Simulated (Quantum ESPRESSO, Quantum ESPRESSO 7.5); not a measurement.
## Work function and surface energy of V(110) against thickness

Wanted: a thickness series of V(110), driven from Python.

Method: plane-wave DFT, PBE, GBRV ultrasoft pseudopotentials, in Quantum ESPRESSO 7.5.

**Measured values to reproduce.**

“Anisotropic work function of elemental crystals” (2019, arxiv:1902.07811) quotes from earlier work for V (polycrystalline sample, no single face): work function, loosely compared (polycrystalline sample, no single face) 4.3 eV.

## Step 1: Starting point

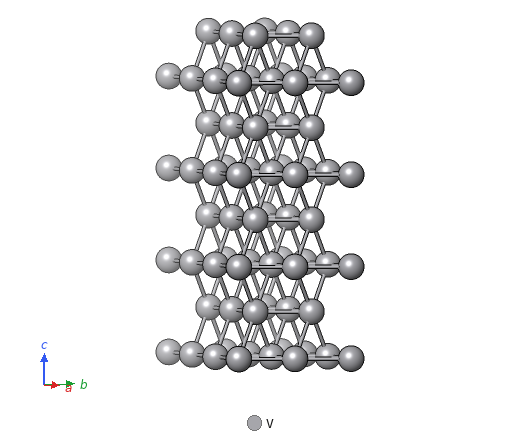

The starting structure, seen from the side, with the c axis up (vanadium grey). 3×2×1 cells are drawn. Some periodic images of atoms are drawn too.

The cell holds 8 atoms: 8 V. Its edges and angles: a = 2.615 Å, b = 2.615 Å, c = 29.948 Å, α = 90.0°, β = 90.0°, γ = 70.5°. It derives from V. Vacuum lies along c.

Structure file:

```xyz
8
Lattice="2.1355 -1.5100 0.0000 2.1355 1.5100 0.0000 0.0000 0.0000 29.9482" Properties=species:S:1:pos:R:3
V     0.0000    0.0000    7.5000
V     2.1355    0.0000    9.6355
V     0.0000    0.0000   11.7709
V     2.1355    0.0000   13.9064
V     0.0000    0.0000   16.0418
V     2.1355    0.0000   18.1773
V     0.0000    0.0000   20.3128
V     2.1355    0.0000   22.4482
```

## Step 2: The script

ASE writes the inputs, starts pw.x and reads the results. Under ESM bc1 the zero of energy of a symmetric slab is the vacuum, so the work function is minus the Fermi level.

The input, run.py:

```python
import json
import numpy as np
from ase.build import bcc110
from ase.calculators.espresso import Espresso, EspressoProfile

profile = EspressoProfile(command='mpirun -n 4 pw.x -nk 4', pseudo_dir='../pseudo')
pseudopotentials = {'V': 'v_pbe_v1.4.uspp.F.UPF'}
system = {'ecutwfc': 40, 'ecutrho': 200, 'occupations': 'smearing', 'smearing': 'mv', 'degauss': 0.02}


def calculator(name, kpts, **extra):
    data = dict(control=dict(tprnfor=True, verbosity='high', disk_io='none'),
                system=system | extra,
                electrons=dict(conv_thr=1e-07, mixing_beta=0.4, mixing_mode='local-TF',
                               electron_maxstep=100))
    return Espresso(profile=profile, directory=name, pseudopotentials=pseudopotentials, kpts=kpts, input_data=data)


def centre(atoms):
    z = atoms.positions[:, 2]
    atoms.positions[:, 2] -= (z.max() + z.min()) / 2  # ESM wants the slab about z = 0
    return atoms


rows = []
for n in [3, 4, 5, 6, 7, 8]:
    slab = centre(bcc110('V', size=(1, 1, n), a=3.02, vacuum=7.5, periodic=True))
    slab.set_initial_magnetic_moments([0.0] * n)
    slab.calc = calculator(f'n{n}', (12, 14, 1), assume_isolated='esm', esm_bc='bc1')
    energy = slab.get_potential_energy()
    work = -slab.calc.get_fermi_level()
    force = slab.get_forces()[-1, 2]
    rows.append([n, energy, work, force])
    print(f'{n} layers: E = {energy:.5f} eV, work function {work:.3f} eV, force on the top atom {force:+.3f} eV/A')

n, energy = np.array(rows)[:, :2].T
slope, offset = np.polyfit(n[1:], energy[1:], 1)
area = np.linalg.norm(np.cross(*slab.cell[:2]))
gamma = offset / (2 * area) * 16.0218
print(f'bulk energy from the slope {slope:.5f} eV an atom; unrelaxed surface energy {gamma:.3f} J/m^2')
json.dump(dict(rows=rows, slope=slope, gamma=gamma), open('result.json', 'w'))
```

The run is started by

```
$ OMP_NUM_THREADS=1 python run.py
```

Output:

```text
3 layers: E = -5919.45320 eV, work function 4.834 eV, force on the top atom -0.596 eV/A
4 layers: E = -7893.29585 eV, work function 4.822 eV, force on the top atom -0.595 eV/A
5 layers: E = -9867.11962 eV, work function 4.804 eV, force on the top atom -0.590 eV/A
6 layers: E = -11840.95331 eV, work function 4.811 eV, force on the top atom -0.590 eV/A
7 layers: E = -13814.78825 eV, work function 4.814 eV, force on the top atom -0.591 eV/A
8 layers: E = -15788.62360 eV, work function 4.809 eV, force on the top atom -0.598 eV/A
bulk energy from the slope -1973.83241 eV an atom; unrelaxed surface energy 2.532 J/m^2
```

The job ended after 26 min (4 MPI ranks of Arm Neoverse V2, shared host; peak memory 1.1 GiB; 1.7 h of CPU time).

The input that ASE wrote for the first run, and its log:

```
&CONTROL
   verbosity        = 'high'
   tprnfor          = .true.
   disk_io          = 'none'
   pseudo_dir       = '../pseudo'
/
&SYSTEM
   ecutwfc          = 40
   ecutrho          = 200
   occupations      = 'smearing'
   degauss          = 0.02
   smearing         = 'mv'
   assume_isolated  = 'esm'
   esm_bc           = 'bc1'
   ntyp             = 1
   nat              = 3
   ibrav            = 0
/
&ELECTRONS
   electron_maxstep = 100
   conv_thr         = 1e-07
   mixing_mode      = 'local-TF'
   mixing_beta      = 0.4
/
&IONS
/
&CELL
/
&FCP
/
&RISM
/
ATOMIC_SPECIES
V 50.9415 v_pbe_v1.4.uspp.F.UPF

K_POINTS automatic
12 14 1  0 0 0

CELL_PARAMETERS angstrom
3.02000000000000 0.00000000000000 0.00000000000000
1.51000000000000 2.13546247918337 0.00000000000000
0.00000000000000 0.00000000000000 19.27092495836675

ATOMIC_POSITIONS angstrom
V 0.0000000000 0.0000000000 -2.1354624792  
V 0.0000000000 2.1354624792 0.0000000000  
V 0.0000000000 0.0000000000 2.1354624792
```

```text
Program PWSCF v.7.5 starts
[citation notice left out]

     Parallel version (MPI & OpenMP), running on       4 processor cores
     Number of MPI processes:                 4
     Threads/MPI process:                     1

     MPI processes distributed on     1 nodes
[... 1 line left out ...]

Warning: card &CELL ignored
Warning: card &FCP ignored
Warning: card &RISM ignored

     Current dimensions of program PWSCF are:
     Max number of different atomic species (ntypx) = 10
     Max number of k-points (npk) =  40000
     Max angular momentum in pseudopotentials (lmaxx) =  4
     Message from routine setup:
     using ibrav=0 with symmetry is DISCOURAGED, use correct ibrav instead

     K-points division:     npool     =       4
     Subspace diagonalization in iterative solution of the eigenvalue problem:
     a serial algorithm will be used

     G-vector sticks info
     --------------------
     sticks:   dense  smooth     PW     G-vecs:    dense   smooth      PW
     Sum         367     283     99                39989    28481    5965

     Using Slab Decomposition

     bravais-lattice index     =            0
     lattice parameter (alat)  =       5.7070  a.u.
     unit-cell volume          =     838.6834 (a.u.)^3
     number of atoms/cell      =            3
     number of atomic types    =            1
     number of electrons       =        39.00
     number of Kohn-Sham states=           24
     kinetic-energy cutoff     =      40.0000  Ry
     charge density cutoff     =     200.0000  Ry
     scf convergence threshold =      1.0E-07
     mixing beta               =       0.4000
     number of iterations used =            8  local-TF  mixing
     Exchange-correlation=  SLA  PW   PBX  PBC
                           (   1   4   3   4   0   0   0)

     Effective Screening Medium Method
     =================================
     Boundary Conditions: Vacuum-Slab-Vacuum
     total charge in unit cell        =   0.0000
     grid points for fit at edges     =        4

[... 10 lines left out ...]
     PseudoPot. # 1 for V  read from file:
     ../pseudo/v_pbe_v1.4.uspp.F.UPF
     Pseudo is Ultrasoft + core correction, Zval = 13.0
     Generated by new atomic code, or converted to UPF format
     Using radial grid of  853 points,  6 beta functions with:
                l(1) =   0
                l(2) =   0
                l(3) =   1
                l(4) =   1
                l(5) =   2
                l(6) =   2
     Q(r) pseudized with  8 coefficients,  rinner =    1.100   1.100   1.100
                                                       1.100   1.100

     atomic species   valence    mass     pseudopotential
     V                13.00    50.94150     V ( 1.00)

      8 Sym. Ops., with inversion, found

                                    s                        frac. trans.

      isym =  1     identity

[... 302 lines left out ...]

     Estimated max dynamical RAM per process >      86.67 MB

     Estimated total dynamical RAM >     317.38 MB

     Check: negative core charge=   -0.000003

     Initial potential from superposition of free atoms

     starting charge      38.9963, renormalised to      39.0000

     negative rho (up, down):  3.664E-03 0.000E+00
     Starting wfcs are   30 randomized atomic wfcs

     total cpu time spent up to now is        1.1 secs

     per-process dynamical memory:    57.9 Mb

     Self-consistent Calculation

     iteration #  1     ecut=    40.00 Ry     beta= 0.40
     Davidson diagonalization with overlap

---- Real-time Memory Report at c_bands before calling an iterative solver
            84 MiB given to the printing process from OS
            56 MiB allocation reported by mallinfo(arena+hblkhd)
[... 1 line left out ...]
------------------
     ethr =  1.00E-02,  avg # of iterations =  2.2

     negative rho (up, down):  3.628E-03 0.000E+00

     total cpu time spent up to now is        3.1 secs

     total energy              =    -434.79324980 Ry
     estimated scf accuracy    <       1.74919075 Ry

     iteration #  2     ecut=    40.00 Ry     beta= 0.40
[... 1 line left out ...]

---- Real-time Memory Report at c_bands before calling an iterative solver
           118 MiB given to the printing process from OS
            90 MiB allocation reported by mallinfo(arena+hblkhd)
[... 1 line left out ...]
------------------
[... 1 line left out ...]

     negative rho (up, down):  3.845E-03 0.000E+00

[... 1 line left out ...]

     total energy              =    -434.97312722 Ry
     estimated scf accuracy    <       0.27976073 Ry

[... 242 lines left out ...]
     iteration # 21     ecut=    40.00 Ry     beta= 0.40
[... 1 line left out ...]

---- Real-time Memory Report at c_bands before calling an iterative solver
           126 MiB given to the printing process from OS
            97 MiB allocation reported by mallinfo(arena+hblkhd)
[... 1 line left out ...]
------------------
     c_bands:  1 eigenvalues not converged
     c_bands:  1 eigenvalues not converged
[... 1 line left out ...]

     negative rho (up, down):  5.042E-03 0.000E+00

[... 1 line left out ...]

     total energy              =    -435.07182776 Ry
     estimated scf accuracy    <       0.00000057 Ry

     iteration # 22     ecut=    40.00 Ry     beta= 0.40
[... 1 line left out ...]

---- Real-time Memory Report at c_bands before calling an iterative solver
           126 MiB given to the printing process from OS
            97 MiB allocation reported by mallinfo(arena+hblkhd)
[... 1 line left out ...]
------------------
     c_bands:  1 eigenvalues not converged
     c_bands:  1 eigenvalues not converged
     c_bands:  1 eigenvalues not converged
[... 1 line left out ...]

     negative rho (up, down):  5.042E-03 0.000E+00

[... 1 line left out ...]

     End of self-consistent calculation

          k = 0.0000 0.0000 0.0000 (  3533 PWs)   bands (ev):

   -68.7544 -68.7162 -68.6111 -42.8703 -42.6309 -42.3075 -42.2748 -42.2529
   -42.1055 -42.1050 -42.0968 -42.0961 -10.7881  -9.2648  -8.1382  -5.8594
    -5.3918  -5.2095  -5.0555  -4.8115  -4.6491  -4.1032  -3.9208  -2.9456

     occupation numbers
     1.0000   1.0000   1.0000   1.0000   1.0000   1.0000   1.0000   1.0000
     1.0000   1.0000   1.0000   1.0000   1.0000   1.0000   1.0000   1.0000
     1.0371   1.0830   0.9538   0.3449   0.0830   0.0000   0.0000   0.0000

[... 319 lines left out ...]
     1.0063   1.0278   1.0605   1.0827   1.
```

Read from the output:

```
surface energy                     : 2.532 J/m²
work function of the thickest slab : 4.809 eV
```

The work function by layers:

| layers | work function (eV) |
| --- | --- |
| 3.00 | 4.83 |
| 4.00 | 4.82 |
| 5.00 | 4.80 |
| 6.00 | 4.81 |
| 7.00 | 4.81 |
| 8.00 | 4.81 |

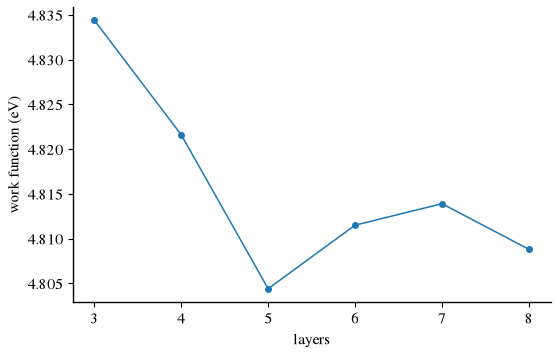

Work function against layers.

Table of force on the top atom along the normal by layers:

```csv
layers,force on the top atom along the normal (eV/Å)
3.00,-0.596
4.00,-0.595
5.00,-0.590
6.00,-0.590
7.00,-0.591
8.00,-0.598
```

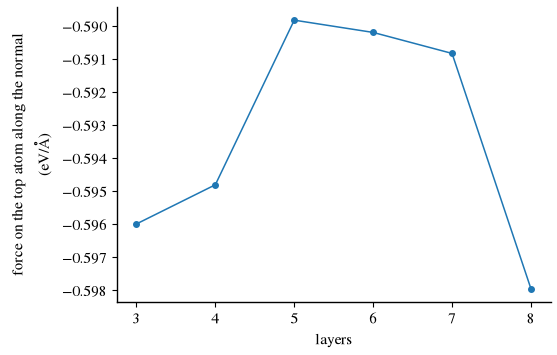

Force on the top atom along the normal, plotted against layers.

The energy less the bulk line's slope by layers:

| layers | energy less the bulk line's slope (meV) |
| --- | --- |
| 3.00 | 2044 |
| 4.00 | 2034 |
| 5.00 | 2042 |
| 6.00 | 2041 |
| 7.00 | 2039 |
| 8.00 | 2036 |

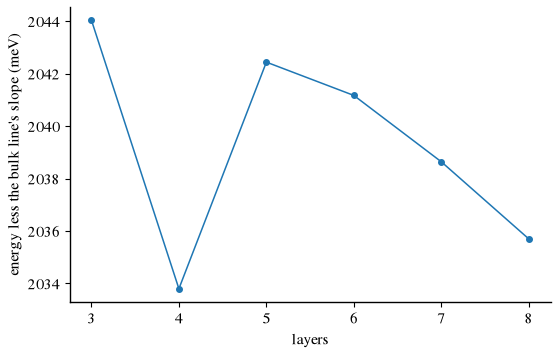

Energy less the bulk line's slope against layers.

## Step 3: Running the series: PBE, PseudoDojo norm-conserving

Level of this step: plane-wave DFT, PBE, PseudoDojo norm-conserving pseudopotentials (Quantum ESPRESSO 7.5).

run.py is the input of step 2 with these lines changed:

```diff
@@ -6,4 +6,4 @@
 profile = EspressoProfile(command='mpirun -n 4 pw.x -nk 4', pseudo_dir='../pseudo')
-pseudopotentials = {'V': 'v_pbe_v1.4.uspp.F.UPF'}
-system = {'ecutwfc': 40, 'ecutrho': 200, 'occupations': 'smearing', 'smearing': 'mv', 'degauss': 0.02}
+pseudopotentials = {'V': 'V.dojo-sr-pbe-0.4.1-standard.upf'}
+system = {'ecutwfc': 76, 'ecutrho': 304, 'occupations': 'smearing', 'smearing': 'mv', 'degauss': 0.02}
```

The run is started by

```
$ OMP_NUM_THREADS=1 python run.py
```

Output:

```text
3 layers: E = -6023.22339 eV, work function 4.836 eV, force on the top atom -0.598 eV/A
4 layers: E = -8031.65353 eV, work function 4.822 eV, force on the top atom -0.587 eV/A
5 layers: E = -10040.06456 eV, work function 4.807 eV, force on the top atom -0.591 eV/A
6 layers: E = -12048.48548 eV, work function 4.813 eV, force on the top atom -0.589 eV/A
7 layers: E = -14056.90767 eV, work function 4.814 eV, force on the top atom -0.590 eV/A
8 layers: E = -16065.33031 eV, work function 4.812 eV, force on the top atom -0.595 eV/A
bulk energy from the slope -2008.41967 eV an atom; unrelaxed surface energy 2.521 J/m^2
```

The job ended after 89 min (4 MPI ranks; peak memory 2 GiB).

Numbers from this step:

```
surface energy                     : 2.521 J/m²
work function of the thickest slab : 4.812 eV
```

Table of work function by layers:

| layers | work function (eV) |
| --- | --- |
| 3.00 | 4.84 |
| 4.00 | 4.82 |
| 5.00 | 4.81 |
| 6.00 | 4.81 |
| 7.00 | 4.81 |
| 8.00 | 4.81 |

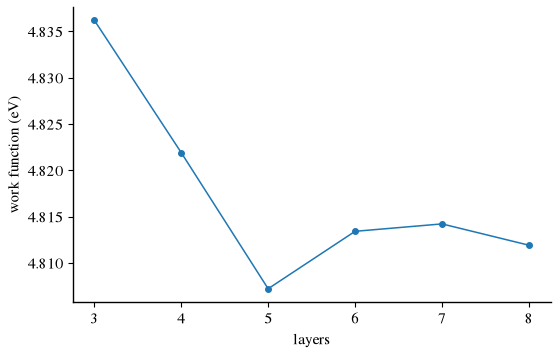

Work function, plotted against layers.

Table of force on the top atom along the normal by layers:

| layers | force on the top atom along the normal (eV/Å) |
| --- | --- |
| 3.00 | -0.598 |
| 4.00 | -0.587 |
| 5.00 | -0.591 |
| 6.00 | -0.589 |
| 7.00 | -0.590 |
| 8.00 | -0.595 |

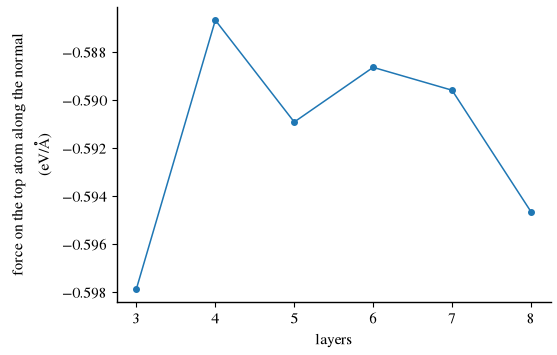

Force on the top atom along the normal, plotted against layers.

The energy less the bulk line's slope by layers:

```
layers  energy less the bulk line's slope (meV)
  3.00                                     2036
  4.00                                     2025
  5.00                                     2034
  6.00                                     2033
  7.00                                     2030
  8.00                                     2027
```

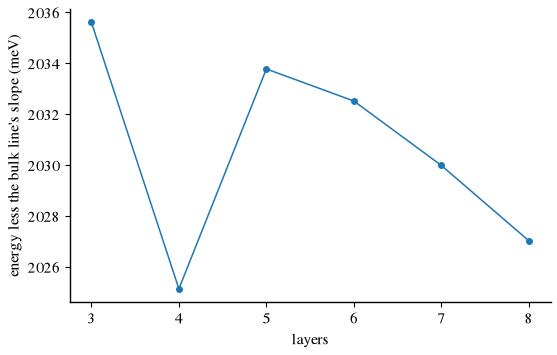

Energy less the bulk line's slope, plotted against layers.

## Step 4: A check by hand

γ = (E_N − N e_bulk)/(2A). The excess of the thickest slab is 2.036 eV and A = 6.449 Å²: 2.036/(2 × 6.449) × 16.02 = 2.53 J/m² (1 eV/Å² = 16.02 J/m²); the fit's intercept gives 2.53.

## Step 5: Results

```json
{
 "work function of the thickest slab, PBE, GBRV ultrasoft": "4.81 eV",
 "unrelaxed surface energy, PBE, GBRV ultrasoft": "2.53 J/m²",
 "work function of the thickest slab, PBE, PseudoDojo norm-conserving": "4.81 eV",
 "unrelaxed surface energy, PBE, PseudoDojo norm-conserving": "2.52 J/m²"
}
```

The thickest slab gives a work function of 4.81 eV and the series an unrelaxed surface energy of 2.53 J/m² (PBE, GBRV ultrasoft). The work function swings by 0.03 eV over 3 to 8 layers and by 0.01 eV over the last step; confined states crossing the Fermi level and the finite mesh both contribute. From 3 layers on it stays within 0.1 eV. The force on the top atom of the thickest slab points inwards (0.60 eV/Å). The slabs are cut from the bulk at the tabulated lattice constant and not relaxed; the surface energy comes from a straight line through the energies of all but the thinnest slab.

Computed beside measured:

| quantity | measured | PBE, GBRV | PBE, PseudoDojo |
| --- | --- | --- | --- |
| work function, loosely compared (polycrystalline sample, no single face) (eV) | 4.3 | 4.81 (+0.51 eV) | 4.81 (+0.51 eV) |

Measured values from arxiv:1902.07811 (2019).

How well it matches: The magnetic state of these runs (no moments) need not be that of the sample, so the match is not graded. A polycrystal averages over faces, so this is a loose comparison.

[Logs are printed without paths, hosts, clocks, repeated set-up lines and the standing remarks that a program may print on its own settings, such as how far it seeks lower states.]

[Hosts, paths, dates, database ids (printed as entryN), source tags and the programs' standing remarks are cut or masked in the printed files.]

[Maps of the electrostatic potential energy from the unnamed code leave out the sawtooth potential of an applied field or a dipole correction, so their vacuum need not be flat; planar profiles and work functions include it.]
